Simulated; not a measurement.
# Single-point calculation, with input and output: Co

- system: Co (P6₃/mmc, 4 atoms in the cell)
- method: DFT PBEsol, scalar-relativistic, plane waves, PAW, spin-polarised

The structure derives from a Materials Project entry. It belongs to a series of runs on one base structure; here: the relaxed cell repeated 2 times. Figures and captions count atoms from 1; the log counts them from 0 in places.

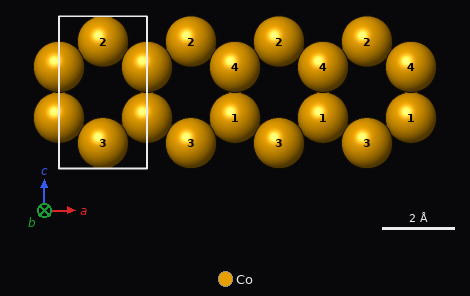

Figure 1. The input geometry (spheres-only view of the cell of the calculation, repeated 4 × 1 × 1, along the b axis; atoms are numbered from 1 in the order of the input).

### Input
```yaml
crystal:
  lattice:
    - [-2.4564189009, 0.0, 0.0]
    - [0.0, 0.0, -3.9694710922]
    - [0.0, -4.254642341, 0.0]
  atoms:
    - { symbol: Co, position: [0.0, 0.7499931227, 0.3333333333], spin: 1.8 }
    - { symbol: Co, position: [0.5, 0.7499931227, 0.8333333333], spin: 1.8 }
    - { symbol: Co, position: [0.5, 0.2500068773, 0.1666666667], spin: 1.8 }
    - { symbol: Co, position: [0.0, 0.2500068773, 0.6666666667], spin: 1.8 }
basis:
  ecutwfc: 420
kpoints:
  mp_grid: { grid: [14, 8, 8] }
hamiltonian:
  xc: pbesol
scf:
  occupations: { method: gaussian, width: 0.15 }
output:
  forces: true
  stress: true
  eigenvalues: true
  populations: true
  write_density: true
  write_potential: true
  elf: true
  volumetric_format: npy
magnetization:
  spin_polarized: true
```

Run as:
```bash
dft run input.yaml --threads 1 --pin off --max-ram 2560MiB --backend cpu --events-out ev --progress --plain --runs-dir out
```

### Output
```
Warning: the atoms were moved onto the symmetric positions of the space group found under crystal.symmetry.tolerance 1.0e-5 (fractional; no operation is sought that the atoms, as they stand in a round, miss by more than twice it, and no atom is moved by as much as it), and the run uses the moved positions. Before a round's move an operation carried an atom to 5.46e-5 Å from where it should land, the largest such distance. Atom 0 (counting from 0) moved farthest, by 2.73e-5 Å; the longest move in fractions of the cell, of whichever atom, is 0.68 of the tolerance, in 1 round. To run the atoms as typed, lower crystal.symmetry.tolerance until the operations that they miss are no longer found, or set crystal.symmetry.detect: false (a key that needs symmetry detection or time reversal refuses this as the deck is read). The positions used, in the order of the run's atom list: position: [0.0, 0.75, 0.3333333333]; position: [0.5, 0.75, 0.8333333333]; position: [0.5, 0.24999999999999997, 0.1666666667]; position: [0.0, 0.24999999999999997, 0.6666666667];
Engine: dft, x86_64-unknown-linux-gnu
Pseudopotentials: kind: paw
Pseudopotential: Co, paw, valence charge 17, recommended cutoff 420 eV (normal), Co.paw
Functional definition: PBEsol
  exchange = pbesol_x
  correlation = pbesol_c
Crystal: 4 atoms, lattice volume = 41.486 Å³
Basis set: ecut = 420 eV, 819 PW (Γ), exchange–correlation on 36×54×60 points (8 copies of the dense FFT grid, shifted against one another)
Bands: 46, of which v1, the nominal top of the filled ones, is band 34 counted from 1 (33 counted from 0)
Symmetry: 16 space group operations
Space group: P63/mmc (ITA 194), of the structure as read, at distance tolerance 3.5e-5 Å
Magnetic group: BNS 194.263 (UNI 1493), of the structure as read, at distance tolerance 3.5e-5 Å
k-points: 200 of 896
Non-local potential: Co, projectors of the file, l = 0: 3, l = 1: 2, l = 2: 3, l = 3: 1
PAW form: soft (Blöchl's): semilocal exchange-correlation on the pseudo side does not see the compensation charge
PAW frozen core: Co, regenerated for the run's functional, and the local potential with it (the file was generated under x = pbe(κ = 0.804, μ = 0.2195149727645171), c = pbe(β = 0.06672455060314922))
PAW one-centre angular grid: Co, 590 points (default); XC on 64 Gauss nodes
Initial density: superposition of atomic densities (chi_scale 0.1, normalization cell)
Starting moments: Σ|m| = 7.2 μB on 4 of 4 sites
Initial wavefunctions: pseudopotential atomic-orbital guess
Functional: x = pbesol(κ = 0.804, μ = 0.12345679012345678), c = pbesol(β = 0.046)
SCF iter   1: F=—  HF=-20371.311563 eV  |F-HF|=—  |Δ(HF+E_count)|=         —  Δρ=1.04e-1 (↑6.65e-2 ↓1.04e-1)  dr2=6.80e0  dr2_m=1.69e-1  M=6.476 μB ∫|m|=6.712 μB  β_m=0.30  ethr=3.10e-3  ⟨swp⟩=5.3  Hψ=58293  notcnv=0  defer=401
Mixer restart at iter 1: flushing history
preconditioner: auto → Kerker (q_TF=auto, 2.963 Å⁻¹)  [metal: Δε(μ)=0.006 eV  Ē_g=9.270 eV  σ=0.150 eV  W_gap=0.02  n_scr=16 (ndim 8)  ℏωp=34.6 eV  f_vac=0.000  D(μ)=3.92/eV (n_scr^D=46)]
spin=Collinear: Kerker preconditioning applied to the charge; magnetization (m = ρ↑ − ρ↓) channel mixes plain (no charge-response kernel on spin).
SCF iter   2: F=—  HF=-20369.039577 eV  |F-HF|=—  |Δ(HF+E_count)|=    2.27e0  Δρ=4.60e-2 (↑1.37e-2 ↓4.60e-2)  dr2=4.94e-1  dr2_m=2.86e-1  M=6.677 μB ∫|m|=7.000 μB  β_m=0.35  ethr=3.10e-3  ⟨swp⟩=2.1  Hψ=30900  notcnv=0  defer=1760
SCF iter   3: F=—  HF=-20370.245781 eV  |F-HF|=—  |Δ(HF+E_count)|=    1.21e0  Δρ=2.20e-2 (↑2.20e-2 ↓1.20e-2)  dr2=2.85e-2  dr2_m=9.43e-2  M=6.582 μB ∫|m|=6.989 μB  β_m=0.54  ethr=7.26e-4  ⟨swp⟩=1.6  Hψ=20970  notcnv=0  defer=1761
SCF iter   4: F=—  HF=-20371.560649 eV  |F-HF|=—  |Δ(HF+E_count)|=    1.31e0  Δρ=1.70e-2 (↑1.70e-2 ↓9.32e-3)  dr2=1.43e-1  dr2_m=8.19e-3  M=6.412 μB ∫|m|=6.898 μB  β_m=0.77  ethr=4.20e-5  ⟨swp⟩=2.0  Hψ=35215  notcnv=0  defer=1760
SCF iter   5: F=—  HF=-20371.972491 eV  |F-HF|=—  |Δ(HF+E_count)|=   4.12e-1  Δρ=5.83e-3 (↑5.83e-3 ↓3.14e-3)  dr2=2.26e-2  dr2_m=8.19e-4  M=6.282 μB ∫|m|=6.817 μB  β_m=0.89  ethr=4.20e-5  ⟨swp⟩=2.0  Hψ=35379  notcnv=0  defer=1765
SCF iter   6: F=—  HF=-20371.988233 eV  |F-HF|=—  |Δ(HF+E_count)|=   1.57e-2  Δρ=1.00e-3 (↑1.00e-3 ↓4.17e-4)  dr2=5.40e-4  dr2_m=8.78e-5  M=6.257 μB ∫|m|=6.810 μB  β_m=0.94  ethr=3.33e-5  ⟨swp⟩=2.0  Hψ=27127  notcnv=0  defer=1639
SCF iter   7: F=—  HF=-20371.988405 eV  |F-HF|=—  |Δ(HF+E_count)|=   1.72e-4  Δρ=4.62e-4 (↑4.14e-4 ↓4.62e-4)  dr2=1.77e-4  dr2_m=1.44e-6  M=6.251 μB ∫|m|=6.810 μB  β_m=0.97  ethr=7.95e-7  ⟨swp⟩=2.0  Hψ=32291  notcnv=0  defer=1501
SCF iter   8: F=—  HF=-20371.988491 eV  |F-HF|=—  |Δ(HF+E_count)|=   8.57e-5  Δρ=1.47e-4 (↑1.35e-4 ↓1.47e-4)  dr2=1.83e-5  dr2_m=1.05e-7  M=6.253 μB ∫|m|=6.811 μB  β_m=0.99  ethr=2.61e-7  ⟨swp⟩=2.2  Hψ=23809  notcnv=0  defer=1527
SCF iter   9: F=—  HF=-20371.988492 eV  |F-HF|=—  |Δ(HF+E_count)|=   1.87e-6  Δρ=2.67e-5 (↑2.67e-5 ↓1.62e-5)  dr2=4.75e-7  dr2_m=1.08e-8  M=6.254 μB ∫|m|=6.811 μB  β_m=0.99  ethr=2.69e-8  ⟨swp⟩=2.1  Hψ=24939  notcnv=0  defer=1540
SCF iter  10: F=—  HF=-20371.988492 eV  |F-HF|=—  |Δ(HF+E_count)|=   2.81e-8  Δρ=3.56e-6 (↑1.39e-6 ↓3.56e-6)  dr2=5.80e-9  dr2_m=5.42e-10  M=6.254 μB ∫|m|=6.811 μB  β_m=1.00  ethr=6.99e-10  ⟨swp⟩=2.0  Hψ=31066  notcnv=0  defer=1541
SCF iter  11: F=-20371.988492 eV  HF=-20371.988492 eV  |F-HF|=1.89e-10  |Δ(HF+E_count)|=   1.18e-9  Δρ=5.65e-7 (↑3.80e-7 ↓5.65e-7)  dr2=1.90e-10  dr2_m=4.51e-12  M=6.254 μB ∫|m|=6.811 μB  ethr=8.53e-12  ⟨swp⟩=9.7  Hψ=111659  notcnv=0
SCF 1 converged in 11 iterations: F = -20371.988492 eV  dr2 = 1.90e-10
  greatest PAW one-centre occupation: 1.001 electrons in one spin orbital (limit 2), on the Co atom at site 3 (counted from 0), in its partial waves of l = 1
```

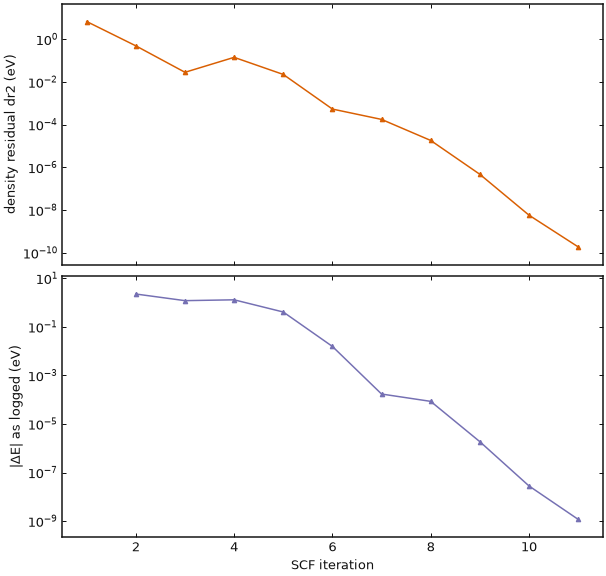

Figure 2. Convergence of the self-consistent field: density residual dr2 and size of the energy change against the SCF iteration. The residual comes down, with one marked jump up, by a factor of about 5, at step 4.

```
SCF converged after 11 iterations
Magnetization: 6.2536 μB (37.1268 up, 30.8732 down)
Absolute magnetization: 6.8139 μB (∫|ρ↑−ρ↓|, with the PAW one-centre terms)
Spin contamination: 0.0912 ħ² per cell (⟨S²⟩ above its minimum at these occupations)
Per-site moments (μB) at R_I (Å): [(1.628105407577022, 1.0062384731246765), (1.6281054075770225, 1.0062384731246767), (1.6281054075770227, 1.0062384731246765), (1.628105407577023, 1.0062384731246767)]
Free energy (F): -20371.988492 eV
Harris-Foulkes:  -20371.988492 eV  (|F-HF|=1.89e-10)
Internal energy: -20371.952196 eV  (E = F + TS)
E sigma→0 (E₀):  -20371.970344 eV
Entropy (-TS):   -0.036297 eV (-9.074 meV/atom)
Fermi energy:    19.542633 eV
--- Per-component energies (eV) ---
  E_band       = -915.398752
  E_kinetic    = 1820.378208
  E_local      = -11069.661237  (includes V_loc(G=0)·N_el)
  E_nonlocal   = 1822.040753
  E_hartree    = 4640.208215
  E_xc         = -632.904863
  E_vxc        = -820.591058  (∫ρ·V_xc dr)
  E_paw        = -5930.253707  (= ΣΔE_a)
  E_vpaw       = -1947.983927  (= ΣTr[D̂ρ^β])
  E_aug_tail   = 0.000235  (compensation charges beyond the density's cutoff)
  E_ewald      = -11022.513477
  E_core_change = 0.753677  (= ΣΔE_core)
  E_smearing   = -0.036297  (= −TS)
  E_closure    = -0.000000  (closes the sum)
  Σ components = -20371.988492   (vs F -20371.988492, Δ=0.00e0)
--- Forces (eV/Å), atoms counted from 1 ---
  atom   1  Co    -0.00000000    -0.00164419     0.00000000
  atom   2  Co    -0.00000000    -0.00164419     0.00000000
  atom   3  Co     0.00000000     0.00164419    -0.00000000
  atom   4  Co     0.00000000     0.00164419    -0.00000000
  max |Σ_I F_I| component: 8.67e-19 eV/Å
--- Stress (GPa, compression-positive) ---
       -0.310268      -0.000000      -0.000000
       -0.000000       0.033060      -0.000000
       -0.000000      -0.000000      -0.130792
  P = ⅓ Tr σ = -0.1360 GPa (-1.360 kbar)
--- Band table (eV; the first three rows and the last of 400) ---
  k-point 0 ↑: bands = ["-76.2155", "-76.1488", "-76.1447", "-76.1257", "-39.7790", "-39.7269", "-39.6653", "-39.6085", "-39.5294", "-39.4807", "-39.4438", "-39.4435", "-39.4371", "-39.3871", "-39.3868", "-39.3854", "10.1977", "14.1305", "14.5377", "14.5581", "14.8522", "16.7251", "16.8784", "16.8807", "16.8995", "16.9016", "16.9703", "17.2440", "17.2462", "17.3359", "17.6232", "17.6237", "18.8277", "18.8281", "18.9674", "19.0769", "19.1319", "19.2953", "20.9445", "23.0346", "26.2550", "29.4547", "30.1453", "32.5873", "33.9472", "34.5926"]
  k-point 1 ↑: bands = ["-76.2133", "-76.1521", "-76.1437", "-76.1256", "-39.7742", "-39.7159", "-39.6551", "-39.6194", "-39.5262", "-39.4726", "-39.4543", "-39.4470", "-39.4350", "-39.3981", "-39.3885", "-39.3874", "10.3400", "14.2191", "14.3731", "14.6602", "14.9154", "16.7120", "16.7221", "16.7534", "16.9693", "16.9982", "17.0496", "17.2119", "17.2896", "17.3058", "17.5412", "17.5784", "18.1340", "18.8473", "18.8844", "19.0395", "19.0728", "20.1341", "20.1637", "24.1806", "26.2750", "28.6065", "29.6876", "33.5481", "34.7997", "34.8164"]
  k-point 2 ↑: bands = ["-76.2068", "-76.1607", "-76.1408", "-76.1263", "-39.7601", "-39.6848", "-39.6455", "-39.6260", "-39.5173", "-39.4845", "-39.4568", "-39.4546", "-39.4293", "-39.4293", "-39.3936", "-39.3933", "10.7585", "13.9505", "14.4605", "14.8011", "15.1050", "16.4119", "16.4942", "16.8355", "17.0780", "17.0841", "17.0845", "17.1511", "17.1717", "17.2664", "17.4589", "17.4843", "17.6827", "18.6459", "18.7925", "18.8950", "19.0597", "19.1307", "21.3512", "25.9531", "26.3420", "27.1093", "29.1947", "35.3866", "35.4644", "36.5948"]
  k-point 199 ↓: bands = ["-74.1553", "-74.1553", "-74.1553", "-74.1553", "-37.8401", "-37.8401", "-37.8401", "-37.8401", "-37.5504", "-37.5504", "-37.5504", "-37.5504", "-37.5488", "-37.5488", "-37.5488", "-37.5488", "15.2759", "15.2759", "15.2759", "15.2759", "16.9660", "16.9660", "16.9660", "16.9660", "19.4516", "19.4516", "19.4516", "19.4516", "19.7565", "19.7565", "19.7565", "19.7565", "20.9080", "20.9080", "20.9080", "20.9080", "21.8281", "21.8281", "21.8281", "21.8281", "28.0856", "28.0856", "28.0856", "28.0856", "38.5224", "38.5224"]
--- Löwdin populations: 4 sites ---
  site symbol       q [e]    m [muB]
     0     Co     16.7818     1.6212
     1     Co     16.7818     1.6212
     2     Co     16.7818     1.6212
     3     Co     16.7818     1.6212
  spilling = 0.012834 (of n_electrons = 68.000000)
```

### File populations.tsv
```
# site	symbol	l	j	q_up	q_dn
# orbitals = lowdin
# n_electrons = 68.000000
# spilling = 0.012834
0	Co	0_3S	-	0.993026	0.993346
0	Co	0_4S	-	0.456307	0.492992
0	Co	1_3P	-	2.998657	2.998585
0	Co	2_3D	-	4.753504	3.095404
1	Co	0_3S	-	0.993026	0.993346
1	Co	0_4S	-	0.456307	0.492992
1	Co	1_3P	-	2.998657	2.998585
1	Co	2_3D	-	4.753504	3.095404
2	Co	0_3S	-	0.993026	0.993346
2	Co	0_4S	-	0.456307	0.492992
2	Co	1_3P	-	2.998657	2.998585
2	Co	2_3D	-	4.753504	3.095404
3	Co	0_3S	-	0.993026	0.993346
3	Co	0_4S	-	0.456307	0.492992
3	Co	1_3P	-	2.998657	2.998585
3	Co	2_3D	-	4.753504	3.095404
```

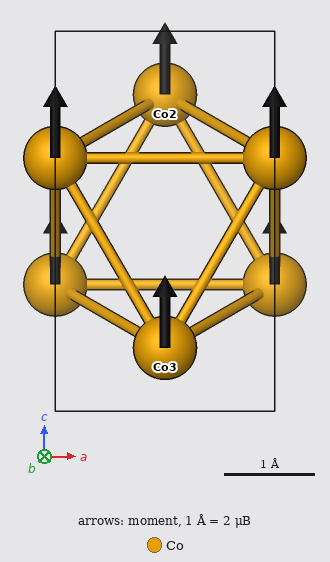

Figure 3. Magnetic moments of the sites as black arrows (ball-and-stick view of the cell of the calculation, along the b axis; atoms are numbered from 1 in the order of the input); small moments hardly show. The run is collinear, so the axis drawn is arbitrary. Site moments: all 4 Co atoms (1.63 μB). They are counted near the atoms and needn't add up to the moment of the cell.

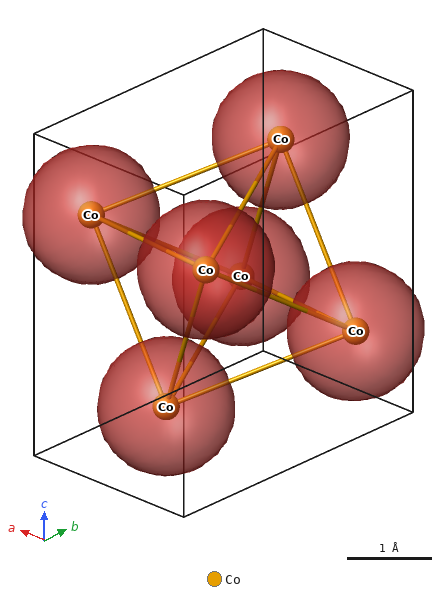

Figure 4. Isosurfaces of the spin density (up minus down) at +0.1 (red) and −0.1 e/Å³ (blue), seen at an oblique angle. Sticks mark near contacts. The outline is the calculation cell. The cell of the calculation (4 atoms) carries 6.3 μB net. Only one sign reaches the isovalue. In a PAW calculation such maps are meaningful between the atoms, not at the nuclei.

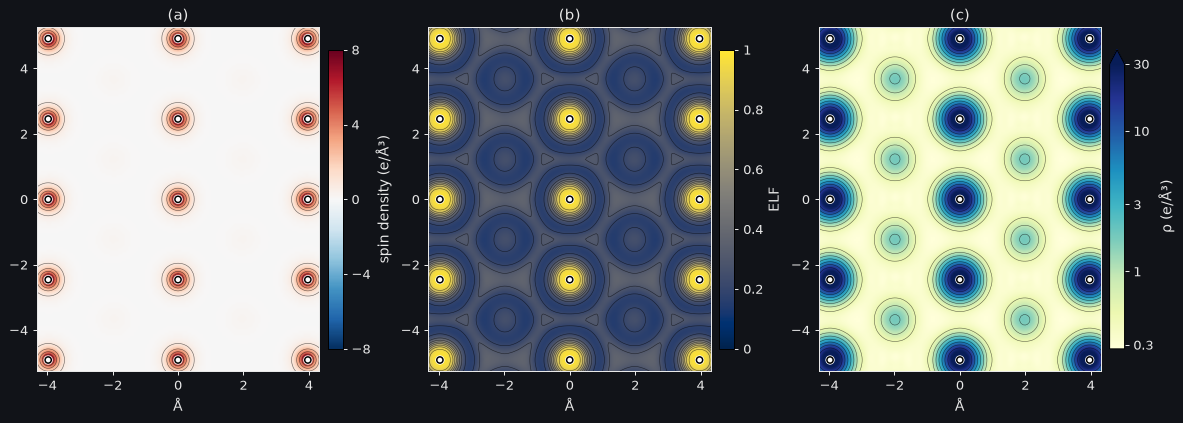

Figure 5. (a) spin density (up minus down); (b) ELF; (c) valence pseudo-density on the (101) plane of the calculation cell. Circles mark the nuclei in the plane (Co). Co–Co (2.46 Å): ρ at the midpoint is about 0.36 e/Å³; the ELF is about 0.25 at the midpoint; no localised pair between them. Away from the nuclei the density in this plane falls to 0.28 e/Å³ at its lowest. The strong features right at Co lie inside the PAW spheres (semicore, d or f shells) and say nothing about bonding. The cell of the calculation (4 atoms) carries 6.3 μB net.

### Key numbers

```json
{"quantity": "outcome", "value": "converged"}
{"quantity": "space group (tolerance 0.01 Å)", "value": "P6₃/mmc (194)"}
{"quantity": "electrons treated", "value": "68"}
{"quantity": "free energy", "value": "−20371.9885 eV"}
{"quantity": "Fermi energy", "value": "19.543 eV"}
{"quantity": "gap on the k-point mesh", "value": "none (metallic)"}
{"quantity": "net moment of the cell", "value": "6.25 μB"}
{"quantity": "integrated absolute moment", "value": "6.81 μB"}
{"quantity": "pressure", "value": "−0.14 GPa"}
{"quantity": "largest force (length of the vector)", "value": "0.002 eV/Å"}
{"quantity": "hardware", "value": "1 thread of Intel Xeon (Granite Rapids), 192 GiB of memory available, shared host"}
{"quantity": "wall time", "value": "34 s"}
{"quantity": "peak memory", "value": "0.85 GiB"}
```

Warnings of the run: the structure was made exactly symmetric.
